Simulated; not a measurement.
# KCl: energies, forces and stress near the listed structure

Aim: see how energy, forces, stress and gap of KCl answer to further strains and shifts, swapped elements, distortions that keep the symmetry. Nothing is relaxed unless a step says so.

Method: DFT PBE, scalar-relativistic, plane waves, PAW.

## Step 1: The structure to begin with

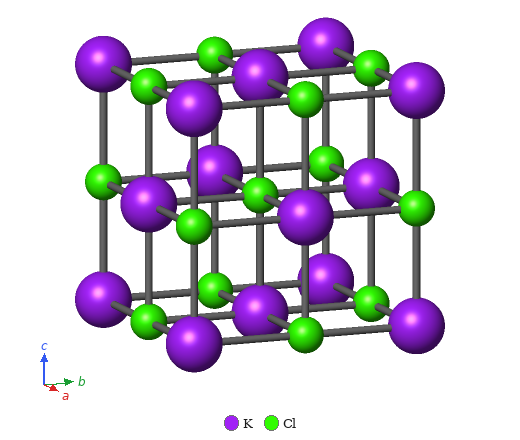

The starting structure, seen slightly off an axis (potassium purple, chlorine green). Atoms on the faces are drawn again on the opposite ones. The cell drawn here is the conventional one.

Structure file:

```
CELL_PARAMETERS angstrom
0.00000 3.15610 3.15610
3.15610 0.00000 3.15610
3.15610 3.15610 0.00000
ATOMIC_POSITIONS crystal
K 0.00000 0.00000 0.00000
Cl 0.50000 0.50000 0.50000
```

The structure comes from the Crystallography Open Database.

## Step 2: A change within the space group

Against the listed cell: strain xx, yy, zz, yz, xz, xy = +4.0, +4.0, +4.0, +0.0, +0.0, +0.0 %.

The input, input.yaml:

```yaml
crystal:
  lattice:
    - [0.0, 3.282596488, 3.282596488]
    - [3.282596488, 0.0, 3.282596488]
    - [3.282596488, 3.282596488, 0.0]
  atoms:
    - { symbol: K, position: [0.0, 0.0, 0.0] }
    - { symbol: Cl, position: [0.5, 0.5, 0.5] }
basis:
  ecutwfc: 420
kpoints:
  mp_grid: { grid: [6, 6, 6] }
hamiltonian:
  xc: pbe
scf:
  occupations: { method: gaussian, width: 0.02 }
output:
  forces: true
  stress: true
  eigenvalues: true
```

Standard output, cut to the lines that bear on the results:

```text
Warning: RAYON_NUM_THREADS=1 ignored (pool sized by the plan → 1); use --threads N
[...]
Pseudopotentials: kind: paw
Pseudopotential: K, paw, valence charge 9, recommended cutoff 420 eV (normal), K.paw
Pseudopotential: Cl, paw, valence charge 7, recommended cutoff 420 eV (normal), Cl.paw
Functional definition: PBE
[...]
Crystal: 2 atoms, lattice volume = 70.743 Å³
Basis set: ecut = 420 eV, 1411 PW (Γ), exchange–correlation on 64×64×64 points (8 copies of the dense FFT grid, shifted against one another)
Bands: 12, of which v1, the nominal top of the filled ones, is band 8 counted from 1 (7 counted from 0)
Symmetry: 48 space group operations
Space group: Fm-3m (ITA 225), of the structure as read, at distance tolerance 4.1e-5 Å
k-points: 16 of 216
[...]
SCF iter   1: F=—  HF=-2621.204299 eV  |F-HF|=—  |Δ(HF+E_count)|=         —  Δρ=2.08e-4  dr2=2.70e-5  ethr=1.77e-3  ⟨swp⟩=6.8  Hψ=1239  notcnv=0
[...]
SCF iter   6: F=-2621.204070 eV  HF=-2621.204070 eV  |F-HF|=5.08e-10  |Δ(HF+E_count)|=   6.00e-8  Δρ=1.59e-6  dr2=2.07e-9  ethr=2.39e-10  ⟨swp⟩=2.0  Hψ=688  notcnv=0
[...]
SCF converged after 6 iterations
Free energy (F): -2621.204070 eV
[...]
E sigma→0 (E₀):  -2621.204070 eV
Fermi energy:    2.464832 eV
[...]
--- Forces (eV/Å), atoms counted from 1 ---
  atom   1  K     -0.00000000     0.00000000     0.00000000
  atom   2  Cl     0.00000000    -0.00000000    -0.00000000
[...]
--- Stress (GPa, compression-positive) ---
       -1.127450      -0.000000       0.000000
        0.000000      -1.127450       0.000000
        0.000000       0.000000      -1.127450
  P = ⅓ Tr σ = -1.1275 GPa (-11.275 kbar)
--- Band table (eV; the first three rows and the last of 16) ---
  k-point 0: bands = ["-27.4452", "-11.9155", "-10.9033", "-10.9033", "-10.9033", "0.0754", "0.0754", "0.0754", "4.8542", "8.3381", "8.3381", "8.3381"]
[...]
```

Wall time 0.75 s (1 thread of an x86-64 CPU, shared host); peak memory 0.35 GiB.

## Step 3: A distortion that keeps the symmetry

Against the listed cell: strain xx, yy, zz, yz, xz, xy = +4.4, +4.4, +4.4, +0.0, +0.0, +0.0 %.

Changes to input.yaml since step 2:

```diff
@@ -2,5 +2,5 @@
   lattice:
-    - [0.0, 3.282596488, 3.282596488]
-    - [3.282596488, 0.0, 3.282596488]
-    - [3.282596488, 3.282596488, 0.0]
+    - [0.0, 3.293926887, 3.293926887]
+    - [3.293926887, 0.0, 3.293926887]
+    - [3.293926887, 3.293926887, 0.0]
   atoms:
```

Standard output, cut to the lines that bear on the results:

```text
Warning: RAYON_NUM_THREADS=1 ignored (pool sized by the plan → 1); use --threads N
[...]
Pseudopotentials: kind: paw
Pseudopotential: K, paw, valence charge 9, recommended cutoff 420 eV (normal), K.paw
Pseudopotential: Cl, paw, valence charge 7, recommended cutoff 420 eV (normal), Cl.paw
Functional definition: PBE
[...]
Crystal: 2 atoms, lattice volume = 71.478 Å³
Basis set: ecut = 420 eV, 1411 PW (Γ), exchange–correlation on 64×64×64 points (8 copies of the dense FFT grid, shifted against one another)
Bands: 12, of which v1, the nominal top of the filled ones, is band 8 counted from 1 (7 counted from 0)
Symmetry: 48 space group operations
Space group: Fm-3m (ITA 225), of the structure as read, at distance tolerance 4.2e-5 Å
k-points: 16 of 216
[...]
SCF iter   1: F=—  HF=-2621.198853 eV  |F-HF|=—  |Δ(HF+E_count)|=         —  Δρ=2.48e-4  dr2=4.12e-5  ethr=1.77e-3  ⟨swp⟩=6.8  Hψ=1239  notcnv=0
[...]
SCF iter   6: F=-2621.198651 eV  HF=-2621.198651 eV  |F-HF|=5.82e-9  |Δ(HF+E_count)|=   3.77e-8  Δρ=2.48e-6  dr2=7.50e-9  ethr=3.62e-10  ⟨swp⟩=2.6  Hψ=700  notcnv=0
[...]
SCF converged after 6 iterations
Free energy (F): -2621.198651 eV
[...]
E sigma→0 (E₀):  -2621.198651 eV
Fermi energy:    2.391991 eV
[...]
--- Forces (eV/Å), atoms counted from 1 ---
  atom   1  K     -0.00000000     0.00000000    -0.00000000
  atom   2  Cl     0.00000000    -0.00000000     0.00000000
[...]
--- Stress (GPa, compression-positive) ---
       -1.233530       0.000000       0.000000
        0.000000      -1.233530      -0.000000
       -0.000000       0.000000      -1.233530
  P = ⅓ Tr σ = -1.2335 GPa (-12.335 kbar)
--- Band table (eV; the first three rows and the last of 16) ---
  k-point 0: bands = ["-27.5311", "-11.9638", "-10.9889", "-10.9889", "-10.9889", "0.0181", "0.0181", "0.0181", "4.7658", "8.2698", "8.2698", "8.2698"]
[...]
```

It took 0.77 s on 1 thread of an x86-64 CPU, shared host; peak memory 0.36 GiB.

## Step 4: A distortion that keeps the symmetry

What differs from the listed cell: strain xx, yy, zz, yz, xz, xy = -2.0, -2.0, -2.0, +0.0, +0.0, +0.0 %.

Changes to input.yaml since step 3:

```diff
@@ -2,5 +2,5 @@
   lattice:
-    - [0.0, 3.293926887, 3.293926887]
-    - [3.293926887, 0.0, 3.293926887]
-    - [3.293926887, 3.293926887, 0.0]
+    - [0.0, 3.091810243, 3.091810243]
+    - [3.091810243, 0.0, 3.091810243]
+    - [3.091810243, 3.091810243, 0.0]
   atoms:
```

Standard output, cut to the lines that bear on the results:

```text
Warning: RAYON_NUM_THREADS=1 ignored (pool sized by the plan → 1); use --threads N
[...]
Pseudopotentials: kind: paw
Pseudopotential: K, paw, valence charge 9, recommended cutoff 420 eV (normal), K.paw
Pseudopotential: Cl, paw, valence charge 7, recommended cutoff 420 eV (normal), Cl.paw
Functional definition: PBE
[...]
Crystal: 2 atoms, lattice volume = 59.111 Å³
Basis set: ecut = 420 eV, 1139 PW (Γ), exchange–correlation on 60×60×60 points (8 copies of the dense FFT grid, shifted against one another)
Bands: 12, of which v1, the nominal top of the filled ones, is band 8 counted from 1 (7 counted from 0)
Symmetry: 48 space group operations
Space group: Fm-3m (ITA 225), of the structure as read, at distance tolerance 3.9e-5 Å
k-points: 16 of 216
[...]
SCF iter   1: F=—  HF=-2621.194116 eV  |F-HF|=—  |Δ(HF+E_count)|=         —  Δρ=1.92e-4  dr2=1.12e-5  ethr=1.77e-3  ⟨swp⟩=6.6  Hψ=1244  notcnv=0
[...]
SCF iter   6: F=-2621.193887 eV  HF=-2621.193887 eV  |F-HF|=1.58e-8  |Δ(HF+E_count)|=   5.81e-8  Δρ=5.09e-6  dr2=1.97e-8  ethr=6.25e-10  ⟨swp⟩=4.0  Hψ=560  notcnv=0
[...]
SCF converged after 6 iterations
Free energy (F): -2621.193887 eV
[...]
E sigma→0 (E₀):  -2621.193887 eV
Fermi energy:    3.905458 eV
[...]
--- Forces (eV/Å), atoms counted from 1 ---
  atom   1  K     -0.00000000     0.00000000     0.00000000
  atom   2  Cl     0.00000000    -0.00000000    -0.00000000
[...]
--- Stress (GPa, compression-positive) ---
        1.930434      -0.000000       0.000000
       -0.000000       1.930434      -0.000000
       -0.000000      -0.000000       1.930434
  P = ⅓ Tr σ = 1.9304 GPa (19.304 kbar)
--- Band table (eV; the first three rows and the last of 16) ---
  k-point 0: bands = ["-25.8511", "-10.9619", "-9.3129", "-9.3129", "-9.3129", "1.2171", "1.2171", "1.2171", "6.5937", "9.6032", "9.6032", "9.6032"]
[...]
```

Run time: 0.62 s. Hardware: 1 thread of an x86-64 CPU, shared host; peak memory 0.34 GiB.

## Step 5: One element swapped, cell strained: K → Li, first probe

What differs from the listed cell: Li takes all sites of K, and lengths are scaled by 0.852 as a first guess of the size; strain xx, yy, zz, yz, xz, xy = -1.9, -1.9, -1.9, +0.0, +0.0, +0.0 %.

The input, input.yaml:

```yaml
crystal:
  lattice:
    - [0.0, 2.6406188435, 2.6406188435]
    - [2.6406188435, 0.0, 2.6406188435]
    - [2.6406188435, 2.6406188435, 0.0]
  atoms:
    - { symbol: Li, position: [0.0, 0.0, 0.0] }
    - { symbol: Cl, position: [0.5, 0.5, 0.5] }
basis:
  ecutwfc: 420
kpoints:
  mp_grid: { grid: [6, 6, 6] }
hamiltonian:
  xc: pbe
scf:
  occupations: { method: gaussian, width: 0.1 }
output:
  forces: true
  stress: true
  eigenvalues: true
```

Standard output, cut to the lines that bear on the results:

```text
[...]
SCF converged after 6 iterations
Free energy (F): -1287.815698 eV
[...]
E sigma→0 (E₀):  -1287.815698 eV
Fermi energy:    3.920924 eV
[...]
--- Forces (eV/Å), atoms counted from 1 ---
  atom   1  Li    -0.00000000     0.00000000     0.00000000
  atom   2  Cl     0.00000000     0.00000000     0.00000000
[...]
--- Stress (GPa, compression-positive) ---
       -2.031595      -0.000000      -0.000000
        0.000000      -2.031595      -0.000000
       -0.000000       0.000000      -2.031595
  P = ⅓ Tr σ = -2.0316 GPa (-20.316 kbar)
--- Band table (eV; the first three rows and the last of 16) ---
  k-point 0: bands = ["-42.6865", "-12.1224", "0.9905", "0.9905", "0.9905", "6.8494", "12.7106", "12.7106", "12.7106"]
[...]
```

Run time: 0.44 s. Hardware: 1 thread of an x86-64 CPU, shared host; peak memory 0.32 GiB.

## Step 6: One element swapped, cell strained: K → Li

Changes to input.yaml since step 5:

```diff
@@ -11,3 +11,3 @@
 kpoints:
-  mp_grid: { grid: [6, 6, 6] }
+  mp_grid: { grid: [8, 8, 8] }
 hamiltonian:
@@ -15,3 +15,3 @@
 scf:
-  occupations: { method: gaussian, width: 0.1 }
+  occupations: { method: gaussian, width: 0.02 }
 output:
```

Standard output, cut to the lines that bear on the results:

```text
Warning: RAYON_NUM_THREADS=1 ignored (pool sized by the plan → 1); use --threads N
[...]
Pseudopotentials: kind: paw
Pseudopotential: Li, paw, valence charge 3, recommended cutoff 420 eV (normal), Li.paw
Pseudopotential: Cl, paw, valence charge 7, recommended cutoff 420 eV (normal), Cl.paw
Functional definition: PBE
[...]
Crystal: 2 atoms, lattice volume = 36.825 Å³
Basis set: ecut = 420 eV, 725 PW (Γ), exchange–correlation on 50×50×50 points (8 copies of the dense FFT grid, shifted against one another)
Bands: 9, of which v1, the nominal top of the filled ones, is band 5 counted from 1 (4 counted from 0)
Symmetry: 48 space group operations
Space group: Fm-3m (ITA 225), of the structure as read, at distance tolerance 3.3e-5 Å
k-points: 29 of 512
[...]
SCF iter   1: F=—  HF=-1287.815844 eV  |F-HF|=—  |Δ(HF+E_count)|=         —  Δρ=2.05e-4  dr2=1.38e-5  ethr=1.77e-3  ⟨swp⟩=6.6  Hψ=1806  notcnv=0
[...]
SCF iter   6: F=-1287.815786 eV  HF=-1287.815786 eV  |F-HF|=3.33e-8  |Δ(HF+E_count)|=   1.60e-7  Δρ=8.92e-6  dr2=4.54e-8  ethr=1.00e-9  ⟨swp⟩=2.2  Hψ=902  notcnv=0
[...]
SCF converged after 6 iterations
Free energy (F): -1287.815786 eV
[...]
E sigma→0 (E₀):  -1287.815786 eV
Fermi energy:    3.919806 eV
[...]
--- Forces (eV/Å), atoms counted from 1 ---
  atom   1  Li    -0.00000000     0.00000000    -0.00000000
  atom   2  Cl     0.00000000    -0.00000000    -0.00000000
[...]
--- Stress (GPa, compression-positive) ---
       -2.033648      -0.000000      -0.000000
       -0.000000      -2.033648      -0.000000
       -0.000000       0.000000      -2.033648
  P = ⅓ Tr σ = -2.0336 GPa (-20.336 kbar)
--- Band table (eV; the first three rows and the last of 29) ---
  k-point 0: bands = ["-42.6863", "-12.1228", "0.9903", "0.9903", "0.9903", "6.8493", "12.7104", "12.7104", "12.7104"]
[...]
```

Run time: 0.57 s. Hardware: 1 thread of an x86-64 CPU, shared host; peak memory 0.34 GiB.

(Continued in part 2 of 2.)
